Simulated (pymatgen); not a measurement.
# What a change of the lattice constants does to the lines of K₂MnSe₂O₆

K₂MnSe₂O₆ (space group R3̄m, No. 166), with a = 5.615 Å and c = 18.667 Å. Kinematic patterns for Co Kα₁ radiation (1.7890 Å), computed for this cell and for copies with all axes scaled by +0.5 % and +1.0 %.

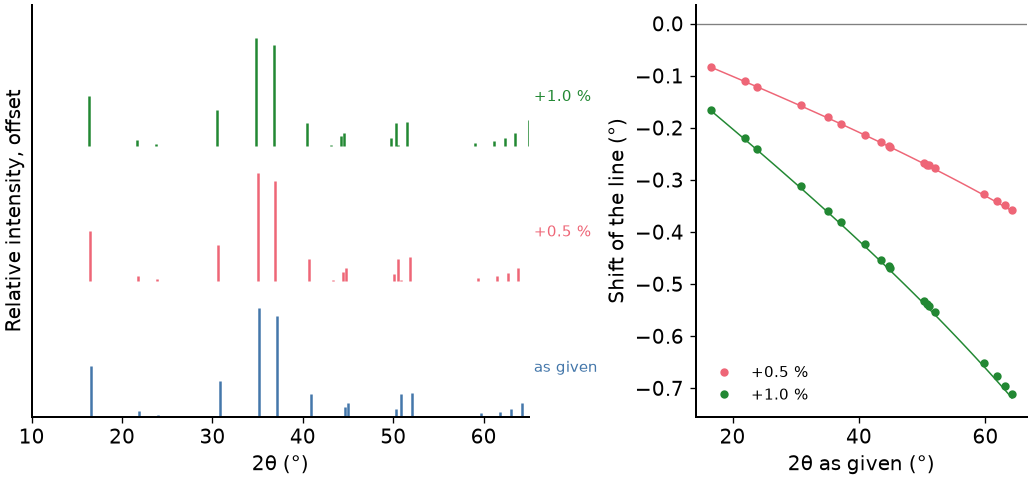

When every axis grows by 1.0 %, (003) at 16.53° moves by −0.17° and (208) at 64.19° by −0.71°. Differentiating Bragg's law gives Δ(2θ) = −2 tan θ · Δd/d (the curves on the right), so the same strain shifts lines at high angles most. That's why lattice constants are best taken from them.

Wall times of the underlying runs (pymatgen, X-ray powder pattern, K2MnSe2O6): 3 runs, 1.2 to 1.4 s each, on 1 thread of Arm Neoverse V2, shared host.
